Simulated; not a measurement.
# How the atoms sit in Li₂CuO₂

Li₂CuO₂ (space group Immm, No. 71), a = 2.875 Å, b = 3.627 Å and c = 9.204 Å. The picture shows the structure after relaxing cell and atoms with PBE with D3(BJ) dispersion.

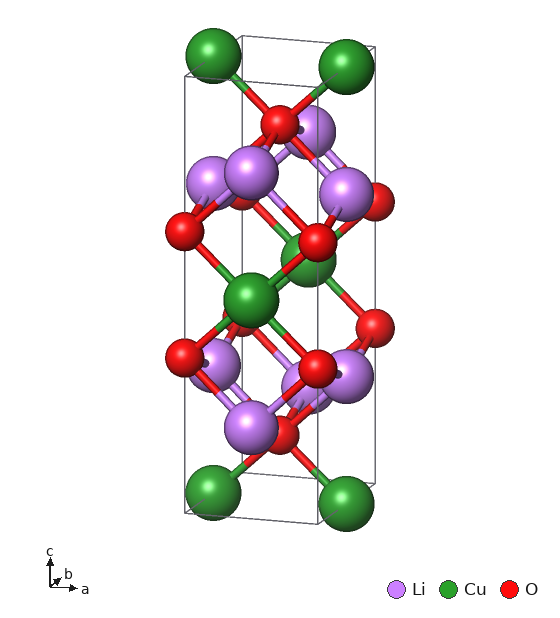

An atom on a face belongs half to this cell, one on an edge a quarter and one at a corner an eighth, since the neighbouring cells share it. That gives:

| element | place | drawn | share of each | atoms |
| --- | --- | --- | --- | --- |
| Li | on a face | 8 | 1/2 | 4 |
| Cu | on an edge | 4 | 1/4 | 1 |
| Cu | on a face | 2 | 1/2 | 1 |
| O | on an edge | 8 | 1/4 | 2 |
| O | inside | 2 | 1 | 2 |

So the cell holds 4 Li, 2 Cu and 4 O, which is two formula units of Li₂CuO₂.

Its volume is 95.97 Å³ and the atoms in it weigh 218.85 u, so the density is 218.85 × 1.6605 / 95.97 = 3.79 g/cm³.

Measured cost: 1.7 min on 4 threads of Arm Neoverse V1, shared host (cell relaxation, PBE+D3(BJ), spin-polarised, Li2CuO2, 10 atoms, k-mesh 8×8×8, cutoff 420 eV).
